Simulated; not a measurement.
# Dielectric function of K₂S

K₂S (space group Fm3̄m, No. 225), a = 7.391 Å. The program computed the response with PBE, from independent transitions between the bands, on a mesh of 6 × 6 × 6 k-points, with Gaussian lines of 0.17 eV full width.

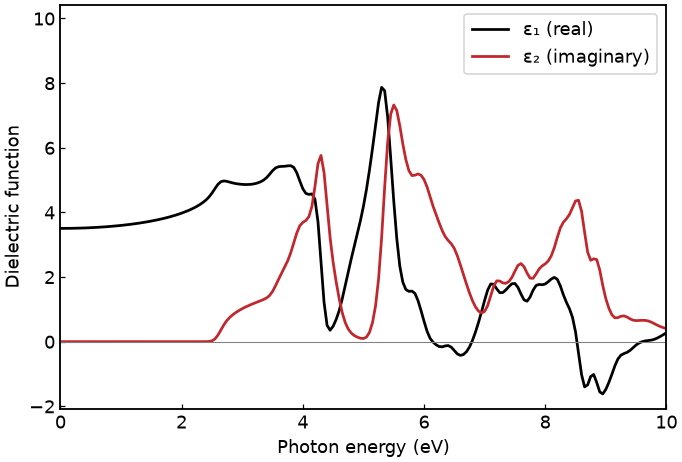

**What refractive index does the plot give for light well below the gap?** √3.50 = 1.87.

**At which photon energy is ε₂ largest?** At 5.5 eV.

Small bumps, above all near the onset, can be left over from the k-mesh. Excitons are missing, so measured absorption is stronger near its onset. Local fields are left out too. PBE as a rule gives too small a gap, so direct absorption probably starts at a higher energy in the real crystal.

Run time: 11 s on 4 threads of Intel Xeon Platinum 8259CL at 2.50GHz (Skylake/Cascade Lake), shared host (SCF and optical response, PBE, K2S, 3 atoms, k-mesh 5×5×5, cutoff 420 eV, dense mesh 6×6×6).
